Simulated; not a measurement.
# Ag_Al in AlN (P6_3mc), charge −1

One charge state (−1) of a substitutional impurity in AlN (P6_3mc), run in a cell of 72 host atoms with 1 Al taken out and 1 Ag put in.

Method: plane-wave PAW DFT, r2SCAN; relaxation and single points of a defect supercell at fixed charge in a uniform background.

**1. Starting point**

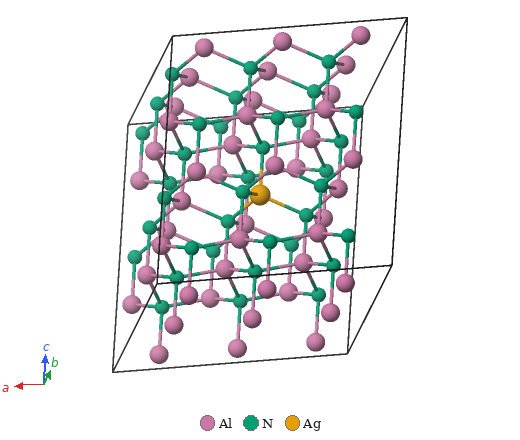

Start, viewed from a free direction; aluminium pink, nitrogen teal, silver orange. Some periodic images of atoms are drawn too.

The cell holds 72 atoms: 35 Al, 36 N and 1 Ag. Its edges and angles: a = 9.320 Å, b = 9.320 Å, c = 9.956 Å, α = 90.0°, β = 90.0°, γ = 120.0°. It derives from AlN (space group P6_3mc). Nearest the centre at fractional (0.444, 0.556, 0.500): Ag34 at 0.00 Å, N11 at 1.89 Å, N43 at 1.89 Å, N35 at 1.89 Å, N40 at 1.90 Å, Al9 at 3.07 Å, Al13 at 3.07 Å, Al41 at 3.07 Å. The cell carries charge −1.

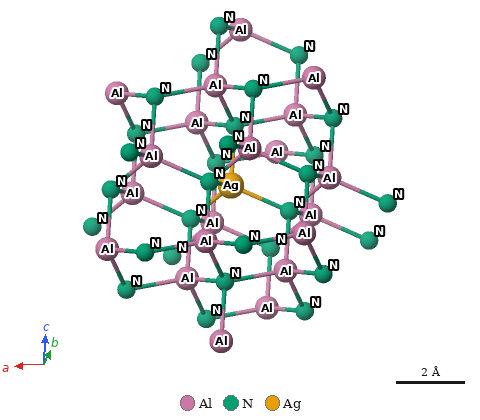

The atoms within 5 Å of the centre.

Coordinates:

```xyz
72
Lattice="9.3196 0.0000 0.0000 -4.6598 8.0710 0.0000 0.0000 0.0000 9.9565" Properties=species:S:1:pos:R:3 pbc="T T T"
Al    1.5533    0.8968    2.4852
Al    0.0000    1.7936    4.9743
N     1.5533    0.8968    4.3848
N     0.0000    1.7936    1.8957
Al    1.5533    0.8968    7.4634
Al    0.0000    1.7936    9.9525
N     1.5533    0.8968    9.3631
N     0.0000    1.7936    6.8739
Al    0.0000    3.5871    2.4852
Al   -1.5533    4.4839    4.9743
N     0.0000    3.5871    4.3848
N    -1.5533    4.4839    1.8957
Al    0.0000    3.5871    7.4634
Al   -1.5533    4.4839    9.9525
N     0.0000    3.5871    9.3631
N    -1.5533    4.4839    6.8739
Al   -1.5533    6.2774    2.4852
Al   -3.1065    7.1742    4.9743
N    -1.5533    6.2774    4.3848
N    -3.1065    7.1742    1.8957
Al   -1.5533    6.2774    7.4634
Al   -3.1065    7.1742    9.9525
N    -1.5533    6.2774    9.3631
N    -3.1065    7.1742    6.8739
Al    4.6598    0.8968    2.4852
Al    3.1065    1.7936    4.9743
N     4.6598    0.8968    4.3848
N     3.1065    1.7936    1.8957
Al    4.6598    0.8968    7.4634
Al    3.1065    1.7936    9.9525
N     4.6598    0.8968    9.3631
N     3.1065    1.7936    6.8739
Al    3.1065    3.5871    2.4852
Ag    1.5533    4.4839    4.9743
N     3.1065    3.5871    4.3848
N     1.5533    4.4839    1.8957
Al    3.1065    3.5871    7.4634
Al    1.5533    4.4839    9.9525
N     3.1065    3.5871    9.3631
N     1.5533    4.4839    6.8739
Al    1.5533    6.2774    2.4852
Al    0.0000    7.1742    4.9743
N     1.5533    6.2774    4.3848
N     0.0000    7.1742    1.8957
Al    1.5533    6.2774    7.4634
Al    0.0000    7.1742    9.9525
N     1.5533    6.2774    9.3631
N     0.0000    7.1742    6.8739
Al    7.7663    0.8968    2.4852
Al    6.2130    1.7936    4.9743
N     7.7663    0.8968    4.3848
N     6.2130    1.7936    1.8957
Al    7.7663    0.8968    7.4634
Al    6.2130    1.7936    9.9525
N     7.7663    0.8968    9.3631
N     6.2130    1.7936    6.8739
Al    6.2130    3.5871    2.4852
Al    4.6598    4.4839    4.9743
N     6.2130    3.5871    4.3848
N     4.6598    4.4839    1.8957
Al    6.2130    3.5871    7.4634
Al    4.6598    4.4839    9.9525
N     6.2130    3.5871    9.3631
N     4.6598    4.4839    6.8739
Al    4.6598    6.2774    2.4852
Al    3.1065    7.1742    4.9743
N     4.6598    6.2774    4.3848
N     3.1065    7.1742    1.8957
Al    4.6598    6.2774    7.4634
Al    3.1065    7.1742    9.9525
N     4.6598    6.2774    9.3631
N     3.1065    7.1742    6.8739
```

Known beforehand: the electronic dielectric constant, (4.49, 4.49, 4.72), and the static one, (8.15, 8.15, 9.65), computed on the host (DFPT, PBEsol, on the r2SCAN cell), and a cell off the functional's own equilibrium shifts the ionic part.

The cell's shortest repeat is 9.3 Å.

The total moment is held at 1 μB.

**2. Relaxing the atoms, r2SCAN**

Random displacements of about 0.05 Å break the site symmetry at the start, so that the relaxation can reach a distorted minimum if there is one. Forces are taken at one point at (¼, ¼, ¼). The cell holds 1 electron more than the neutral one, with a uniform background that keeps it neutral on the whole. The electron count is odd, so at least one spin is unpaired; this run locks the moment at 1 μB.

Input file qm1_M1.relax/input.yaml:

```yaml
crystal:
  lattice:
    - [9.31956554, 9.0e-08, 0.0]
    - [-4.65978284, 8.07098046, 0.0]
    - [0.0, 0.0, 9.95647772]
  atoms:
    - { symbol: Al, position: [0.22222222, 0.11111111, 0.24960167] }
    - { symbol: Al, position: [0.11111111, 0.22222222, 0.49960167] }
    - { symbol: "N", position: [0.22222222, 0.11111111, 0.44039833] }
    - { symbol: "N", position: [0.11111111, 0.22222222, 0.19039833] }
    - { symbol: Al, position: [0.22222222, 0.11111111, 0.74960167] }
    - { symbol: Al, position: [0.11111111, 0.22222222, 0.99960167] }
    - { symbol: "N", position: [0.22222222, 0.11111111, 0.94039833] }
    - { symbol: "N", position: [0.11111111, 0.22222222, 0.69039833] }
    - { symbol: Al, position: [0.22222222, 0.44444444, 0.24960167] }
    - { symbol: Al, position: [0.11111111, 0.55555556, 0.49960167] }
    - { symbol: "N", position: [0.22222222, 0.44444444, 0.44039833] }
    - { symbol: "N", position: [0.11111111, 0.55555556, 0.19039833] }
    - { symbol: Al, position: [0.22222222, 0.44444444, 0.74960167] }
    - { symbol: Al, position: [0.11111111, 0.55555556, 0.99960167] }
    - { symbol: "N", position: [0.22222222, 0.44444444, 0.94039833] }
    - { symbol: "N", position: [0.11111111, 0.55555556, 0.69039833] }
    - { symbol: Al, position: [0.22222222, 0.77777778, 0.24960167] }
    - { symbol: Al, position: [0.11111111, 0.88888889, 0.49960167] }
    - { symbol: "N", position: [0.22222222, 0.77777778, 0.44039833] }
    - { symbol: "N", position: [0.11111111, 0.88888889, 0.19039833] }
    - { symbol: Al, position: [0.22222222, 0.77777778, 0.74960167] }
    - { symbol: Al, position: [0.11111111, 0.88888889, 0.99960167] }
    - { symbol: "N", position: [0.22222222, 0.77777778, 0.94039833] }
    - { symbol: "N", position: [0.11111111, 0.88888889, 0.69039833] }
    - { symbol: Al, position: [0.55555556, 0.11111111, 0.24960167] }
    - { symbol: Al, position: [0.44444444, 0.22222222, 0.49960167] }
    - { symbol: "N", position: [0.55555556, 0.11111111, 0.44039833] }
    - { symbol: "N", position: [0.44444444, 0.22222222, 0.19039833] }
    - { symbol: Al, position: [0.55555556, 0.11111111, 0.74960167] }
    - { symbol: Al, position: [0.44444444, 0.22222222, 0.99960167] }
    - { symbol: "N", position: [0.55555556, 0.11111111, 0.94039833] }
    - { symbol: "N", position: [0.44444444, 0.22222222, 0.69039833] }
    - { symbol: Al, position: [0.55555556, 0.44444444, 0.24960167] }
    - { symbol: Ag, position: [0.44444444, 0.55555556, 0.49960167] }
    - { symbol: "N", position: [0.55555556, 0.44444444, 0.44039833] }
    - { symbol: "N", position: [0.44444444, 0.55555556, 0.19039833] }
    - { symbol: Al, position: [0.55555556, 0.44444444, 0.74960167] }
    - { symbol: Al, position: [0.44444444, 0.55555556, 0.99960167] }
    - { symbol: "N", position: [0.55555556, 0.44444444, 0.94039833] }
    - { symbol: "N", position: [0.44444444, 0.55555556, 0.69039833] }
    - { symbol: Al, position: [0.55555556, 0.77777778, 0.24960167] }
    - { symbol: Al, position: [0.44444444, 0.88888889, 0.49960167] }
    - { symbol: "N", position: [0.55555556, 0.77777778, 0.44039833] }
    - { symbol: "N", position: [0.44444444, 0.88888889, 0.19039833] }
    - { symbol: Al, position: [0.55555556, 0.77777778, 0.74960167] }
    - { symbol: Al, position: [0.44444444, 0.88888889, 0.99960167] }
    - { symbol: "N", position: [0.55555556, 0.77777778, 0.94039833] }
    - { symbol: "N", position: [0.44444444, 0.88888889, 0.69039833] }
    - { symbol: Al, position: [0.88888889, 0.11111111, 0.24960167] }
    - { symbol: Al, position: [0.77777778, 0.22222222, 0.49960167] }
    - { symbol: "N", position: [0.88888889, 0.11111111, 0.44039833] }
    - { symbol: "N", position: [0.77777778, 0.22222222, 0.19039833] }
    - { symbol: Al, position: [0.88888889, 0.11111111, 0.74960167] }
    - { symbol: Al, position: [0.77777778, 0.22222222, 0.99960167] }
    - { symbol: "N", position: [0.88888889, 0.11111111, 0.94039833] }
    - { symbol: "N", position: [0.77777778, 0.22222222, 0.69039833] }
    - { symbol: Al, position: [0.88888889, 0.44444444, 0.24960167] }
    - { symbol: Al, position: [0.77777778, 0.55555556, 0.49960167] }
    - { symbol: "N", position: [0.88888889, 0.44444444, 0.44039833] }
    - { symbol: "N", position: [0.77777778, 0.55555556, 0.19039833] }
    - { symbol: Al, position: [0.88888889, 0.44444444, 0.74960167] }
    - { symbol: Al, position: [0.77777778, 0.55555556, 0.99960167] }
    - { symbol: "N", position: [0.88888889, 0.44444444, 0.94039833] }
    - { symbol: "N", position: [0.77777778, 0.55555556, 0.69039833] }
    - { symbol: Al, position: [0.88888889, 0.77777778, 0.24960167] }
    - { symbol: Al, position: [0.77777778, 0.88888889, 0.49960167] }
    - { symbol: "N", position: [0.88888889, 0.77777778, 0.44039833] }
    - { symbol: "N", position: [0.77777778, 0.88888889, 0.19039833] }
    - { symbol: Al, position: [0.88888889, 0.77777778, 0.74960167] }
    - { symbol: Al, position: [0.77777778, 0.88888889, 0.99960167] }
    - { symbol: "N", position: [0.88888889, 0.77777778, 0.94039833] }
    - { symbol: "N", position: [0.77777778, 0.88888889, 0.69039833] }
  host:
    repeats: [3, 3, 2]
    atoms:
      - { symbol: Al, position: [0.66666667, 0.33333333, 0.49920333] }
      - { symbol: Al, position: [0.33333333, 0.66666667, 0.99920333] }
      - { symbol: "N", position: [0.66666667, 0.33333333, 0.88079667] }
      - { symbol: "N", position: [0.33333333, 0.66666667, 0.38079667] }
total_charge: -1
basis:
  ecutwfc: 500
  xc_grid: 2
hamiltonian:
  xc: r2scan
  pseudopotentials: { kind: paw, paw: { folder: soft_1 } }
kpoints:
  mp_grid: { grid: [1, 1, 1], shift: [0.25, 0.25, 0.25] }
magnetization:
  spin_polarized: true
  initial_magnetization: 1
  spin_locking: { lock_magnetization: hard }
scf:
  occupations: { method: fixed }
  max_iter: 60
output:
  forces: true
  charged_corrections:
    epsilon: [4.49, 4.49, 4.72]
    static_epsilon: [8.15, 8.15, 9.65]
    defect_position: [0.444444, 0.555556, 0.499602]
relax:
  f_tol: 0.02
  max_steps: 80
  random_displacement: { amplitude: 0.05, seed: 8275 }
checkpoint:
  write: "../qm1_M1.relax.run"
  compress: false
  write_wavefunctions: true
  write_every: 100000
```

Launch:

```sh
$ dft run input.yaml --threads 4 --pin off --max-ram 15073MiB --backend cpu --events-out ev --progress --plain --runs-dir out
```

Numbers of over 12 decimals in the logs are rounded to 6 here.

What it wrote:

```text
[... repeated set-up lines and file paths are left out, and long positions are rounded to six places ...]
Warning: This run holds its total moment fixed (magnetization.spin_locking.lock_magnetization: hard) and mixes its density by anderson or broyden (scf.mixing.algorithm, typed or taken by auto). [...]
Engine: dft, aarch64-unknown-linux-gnu
Pseudopotentials: kind: paw
Pseudopotential: Al, paw, valence charge 3, recommended cutoff 500 eV (meta_gga), soft_1/Al.paw
Pseudopotential: N, paw, valence charge 5, recommended cutoff 500 eV (meta_gga), soft_1/N.paw
Pseudopotential: Ag, paw, valence charge 19, recommended cutoff 500 eV (meta_gga), soft_1/Ag.paw
Functional definition: r2SCAN
  parameter k0 = 0.174
  parameter k1 = 0.065
  parameter a1 = 4.9479
  exchange = r2scan_x(k0 = k0, k1 = k1, a1 = a1)
  correlation = r2scan_c
Crystal: 72 atoms, lattice volume = 748.907 Å³
Basis set: ecut = 500 eV, 18913 PW (Γ), exchange–correlation on 144×144×150 points (8 copies of the dense FFT grid, shifted against one another)
Bands: 225, of which v1, the nominal top of the filled ones, is band 153 counted from 1 (152 counted from 0)
Symmetry: 1 space group operations
k-points: 1
Non-local potential: Al, projectors of the file, l = 0: 2, l = 1: 2, l = 2: 1
Non-local potential: N, projectors of the file, l = 0: 2, l = 1: 2, l = 2: 1
Non-local potential: Ag, projectors of the file, l = 0: 3, l = 1: 2, l = 2: 2, l = 3: 1
PAW form: soft (Blöchl's): semilocal exchange-correlation on the pseudo side does not see the compensation charge
PAW frozen core: Al, regenerated for the run's functional (the file was generated under x = pbe(κ = 0.804, μ = 0.219515), c = pbe(β = 0.066725))
PAW frozen core: N, regenerated for the run's functional (the file was generated under x = pbe(κ = 0.804, μ = 0.219515), c = pbe(β = 0.066725))
PAW frozen core: Ag, regenerated for the run's functional (the file was generated under x = pbe(κ = 0.804, μ = 0.219515), c = pbe(β = 0.066725))
PAW one-centre angular grid: Al, 302 points (default); XC on 160 Gauss nodes
PAW one-centre angular grid: N, 302 points (default); XC on 160 Gauss nodes
PAW one-centre angular grid: Ag, 590 points (default); XC on 160 Gauss nodes
Initial density: superposition of atomic densities (chi_scale 0.1, normalization cell, long waves kept (reshape's long-wave potential 0.28 eV rms))
Starting moments: Σ|m| = 1 μB on 72 of 72 sites
Initial wavefunctions: pseudopotential atomic-orbital guess
Functional: x = r2scan, c = r2scan; τ floored in thin density (d = 2e-4 eV/Å³)
SCF iter   1: F=—  HF=-40500.871153 eV  |F-HF|=—  |Δ(HF+E_count)|=         —  Δρ=6.54e-2 (↑6.54e-2 ↓6.51e-2)  dr2=1.57e2  dr2_τ=4.74e0  dr2_m=2.83e-1  M=1.000 μB ∫|m|=1.015 μB  β_m=1.20  ethr=3.10e-3  ⟨swp⟩=5.0  Hψ=1398  notcnv=0  defer=134
preconditioner: auto → Resta (q_TF=auto, 2.349 Å⁻¹)  ε∞=3.4  [insulator: Δε(μ)=0.103 eV  Ē_g=15.099 eV  n_scr=162 (ndim 8)  ℏωp=23.4 eV  f_vac=0.000  ε∞_Penn≈3.4]
spin=Collinear: Resta preconditioning applied to the charge; magnetization (m = ρ↑ − ρ↓) channel mixes plain (no charge-response kernel on spin).
SCF iter   2: F=—  HF=-40470.642779 eV  |F-HF|=—  |Δ(HF+E_count)|=    3.02e1  Δρ=3.42e-2 (↑3.42e-2 ↓3.42e-2)  dr2=4.35e1  dr2_τ=3.50e-1  dr2_m=8.70e-3  M=1.000 μB ∫|m|=1.107 μB  β_m=1.20  ethr=3.10e-3  ⟨swp⟩=3.0  Hψ=778  notcnv=0  defer=139  κ⁻¹=1.0e0(r=1)
SCF iter   3: F=—  HF=-40466.825243 eV  |F-HF|=—  |Δ(HF+E_count)|=    3.82e0  Δρ=1.74e-2 (↑1.74e-2 ↓1.74e-2)  dr2=5.78e0  dr2_τ=5.83e-2  dr2_m=7.56e-3  M=1.000 μB ∫|m|=1.138 μB  β_m=1.20  ethr=3.10e-3  ⟨swp⟩=3.0  Hψ=862  notcnv=0  defer=137  κ⁻¹=6.5e-2(r=2)
SCF iter   4: F=—  HF=-40467.444718 eV  |F-HF|=—  |Δ(HF+E_count)|=   6.19e-1  Δρ=1.17e-2 (↑1.17e-2 ↓1.17e-2)  dr2=2.04e0  dr2_τ=2.98e-2  dr2_m=1.17e-3  M=1.000 μB ∫|m|=1.146 μB  β_m=1.20  ethr=1.90e-3  ⟨swp⟩=2.5  Hψ=472  notcnv=0  defer=141  κ⁻¹=6.5e-3(r=3)
[...]
Magnetization: 1.0000 μB (153.0000 up, 152.0000 down)
Absolute magnetization: 1.1712 μB (∫|ρ↑−ρ↓|, with the PAW one-centre terms)
Spin contamination: 0.0043 ħ² per cell (⟨S²⟩ above its minimum at these occupations)
Per-site moments (μB) at R_I (Å): [(3.693695541149962e-5, 0.776498), (-0.000211957, 0.745328), (-4.141160174476815e-5, 0.776285), [... 69 left out ...]
Free energy (F): -40473.309237 eV
Harris-Foulkes:  -40473.309237 eV  (|F-HF|=1.21e-9)
Internal energy: -40473.309237 eV  (E = F + TS)
E sigma→0 (E₀):  -40473.309237 eV
Fermi energy:    8.412134 (↑ 8.303031, ↓ 8.412134) eV
--- Per-component energies (eV) ---
  E_band       = 67.502978
  E_kinetic    = 6146.085862
  E_local      = -11676.698425  (includes V_loc(G=0)·N_el)
  E_nonlocal   = 1600.310541
  E_hartree    = 4805.161770
  E_xc         = -3594.169649
  E_vxc        = -4451.004608  (∫ρ·V_xc dr)
  E_paw        = -25283.495401  (= ΣΔE_a)
  E_vpaw       = -1403.521108  (= ΣTr[D̂ρ^β])
  E_aug_tail   = 0.000492  (compensation charges beyond the density's cutoff)
  E_vtau       = 242.006692  (kinetic-family band-sum trace: ∫τ·v_τ [+ j·A + Jᵃ·Aᵃ] dr)
  E_ewald      = -12466.827006
  E_core_change = -3.677422  (= ΣΔE_core)
  E_smearing   = -0.000000  (= −TS)
  E_closure    = 0.000000  (closes the sum)
  E_deformation_potential = -17.419118  (in the stress; not in F)
  Σ components = -40473.309237   (vs F -40473.309237, Δ=0.00e0)
--- Forces (eV/Å), atoms counted from 1 ---
  atom   1  Al    -0.00147774    -0.00053571    -0.00137077
  atom   2  Al     0.00094110     0.00714112    -0.00569765
  [... 6 atoms left out ...]
  atom   9  Al    -0.00314387    -0.00063233     0.01259108
  [... 1 atom left out ...]
  atom  11  N     -0.01140437     0.00074780    -0.00971030
  [... 1 atom left out ...]
  atom  13  Al    -0.00573050    -0.00299870    -0.00411290
  [... 20 atoms left out ...]
  atom  34  Ag     0.01267963    -0.00216565     0.00299819
  atom  35  N     -0.00664524    -0.00135418     0.01573235
  [... 1 atom left out ...]
  atom  37  Al     0.00298643    -0.00144186     0.00204077
  [... 2 atoms left out ...]
  atom  40  N      0.01263001    -0.00301117    -0.00437658
  atom  41  Al    -0.00237115     0.00131039     0.00392811
  [... 1 atom left out ...]
  atom  43  N     -0.01148044     0.00109424    -0.00224389
  [... 1 atom left out ...]
  atom  45  Al     0.00028086     0.00575614    -0.00038955
  [... 27 atoms left out ...]
  max |Σ_I F_I| component: 2.74e-2 eV/Å
--- Charged-cell corrections in eV (Makov–Payne, q = -1.000 e, ε = [8.150, 8.150, 9.650]) ---
  F (periodic)     = -40473.309237  (uncorrected; the corrections below are reported, never added to it)
  E_corr1          = +0.262777  (monopole, q²α_M/2ε̄L, of the cell on which ε is isotropic)
  F Makov-Payne    = -40473.046460  (F + E_corr1; no measured alignment; for a localised charge, not one spread in a band: unchecked)
  no potential alignment in this run, which stands beside a crystal: run the host's input off dft write-host-input, and read the two finished runs by dft place-levels (neither reads a slab, a wire or a sheet, whose cell leaves a vacuum)
--- Band table (eV) ---
  k-point 0 ↑: bands = ["-85.3006", "-48.2304", "-47.8272", "-47.6886", [... 217 left out ...] "18.0931", "18.1823", "18.2845", "18.4316"]
  k-point 0 ↓: bands = ["-84.9724", "-47.6843", "-47.5539", "-47.5126", [... 217 left out ...] "18.1384", "18.2255", "18.3053", "18.4523"]
--- Relaxed structure (7 steps of the walk, 7 accepted, 0 SCFs on fresh bases) ---
  F+E_penalty+E_count = -40473.30923733 eV   max|allowed force component| = 1.536e-2 eV/Å
  atoms:
    - { symbol: Al, position: [0.221960, 0.111206, 0.249503] }
    - { symbol: Al, position: [0.108828, 0.220385, 0.499443] }
    [... 6 atoms left out ...]
    - { symbol: Al, position: [0.218679, 0.442472, 0.248780] }
    [... 1 atom left out ...]
    - { symbol: N, position: [0.188381, 0.426635, 0.432410] }
    [... 1 atom left out ...]
    - { symbol: Al, position: [0.217856, 0.442896, 0.751933] }
    [... 20 atoms left out ...]
    - { symbol: Ag, position: [0.442408, 0.557065, 0.500232] }
    - { symbol: N, position: [0.570647, 0.428949, 0.430908] }
    [... 1 atom left out ...]
    - { symbol: Al, position: [0.556140, 0.443427, 0.751089] }
    [... 2 atoms left out ...]
    - { symbol: N, position: [0.443127, 0.556450, 0.715774] }
    - { symbol: Al, position: [0.557124, 0.780886, 0.248828] }
    [... 1 atom left out ...]
    - { symbol: N, position: [0.573009, 0.811204, 0.432444] }
    [... 1 atom left out ...]
    - { symbol: Al, position: [0.556685, 0.781720, 0.751899] }
    [... 27 atoms left out ...]
[key lines of the parts left out:]
SCF converged after 2 iterations
```

Elapsed: 4.8 min, on 4 threads of Arm Neoverse V1, shared host; peak memory 2.8 GiB; 19 min of CPU time.

Relaxation path:

| step | energy less that of the first step (eV) | largest force component (eV/Å) |
| --- | --- | --- |
| 1 | 0.0000 | 9.4500 |
| 2 | -4.4760 | 3.1533 |
| 3 | -5.6409 | 0.3221 |
| 4 | -5.6481 | 0.3607 |
| 5 | -5.6740 | 0.1840 |
| 6 | -5.6798 | 0.0241 |
| 7 | -5.6800 | 0.0154 |

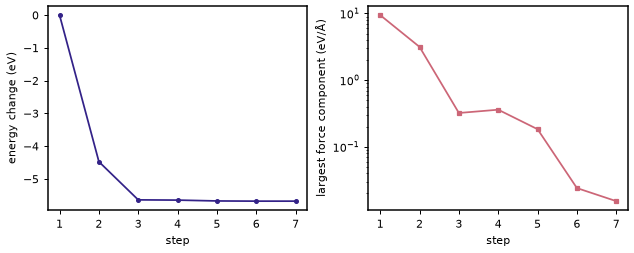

Energy and largest force along the relaxation.

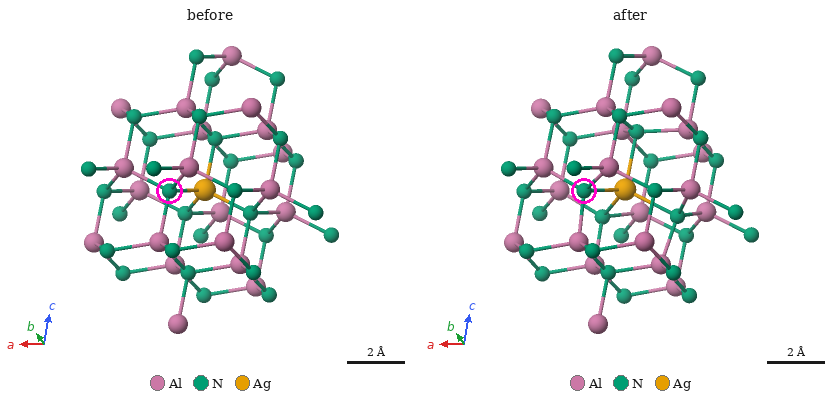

Before and after: the atoms that start within 5 Å of the centre. N43, which moves most, is ringed if it is among them.

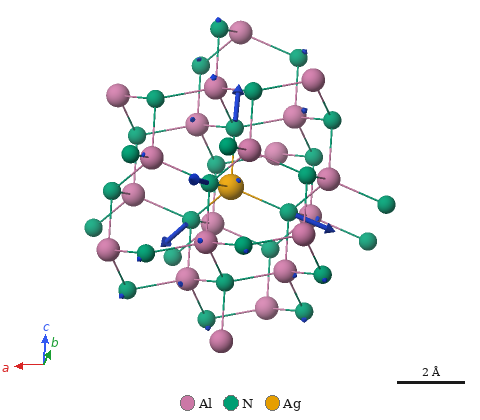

Displacements in the relaxation from the typed sites near the centre, exaggerated, the mean shift taken out; the longest in the cell stands for 0.28 Å.

The atoms that moved most (Å, from the sites as typed, ahead of the random displacement, the mean shift of all atoms taken out):

```
atom      dx      dy      dz  length
 N43   0.012   0.269  -0.077   0.280
 N11  -0.227  -0.145  -0.077   0.280
 N35   0.218  -0.126  -0.092   0.268
 N40  -0.011   0.006   0.255   0.255
Al13  -0.028  -0.013   0.026   0.040
Al45  -0.002   0.031   0.025   0.040
 N15  -0.019  -0.008   0.026   0.033
 N47  -0.002   0.021   0.025   0.033
```

The largest force component ends at 0.0154 eV/Å, within the tolerance of 0.02 eV/Å. The energy fell by 5.68 eV, counted from the randomly displaced start.

Neighbours of Ag34 at the end:

| atom | distance (Å) |
| --- | --- |
| N40 | 2.146 |
| N11 | 2.159 |
| N43 | 2.160 |
| N35 | 2.181 |
| N36 | 3.079 |
| Al9 | 3.087 |
| Al41 | 3.087 |
| Al13 | 3.093 |
| Al45 | 3.093 |
| Al42 | 3.094 |
| Al10 | 3.094 |
| Al37 | 3.099 |
| Al33 | 3.110 |
| Al2 | 3.123 |
| Al66 | 3.125 |
| Al26 | 3.132 |

(Continued in part 2 of 2.)

[Logs are printed without paths, hosts, clocks, repeated set-up lines and the standing remarks that a program may print on its own settings, such as how far it seeks lower states.]

[Hosts, paths, dates, database ids (printed as entryN), source tags and the programs' standing remarks are cut or masked in the printed files.]

[A defect's name tells the site on which it was built; relaxed atoms can leave that site.]

[For some hosts the program warned that the k-mesh of the response run may be too coarse for force constants and the static dielectric constant; such warnings are not shown here.]
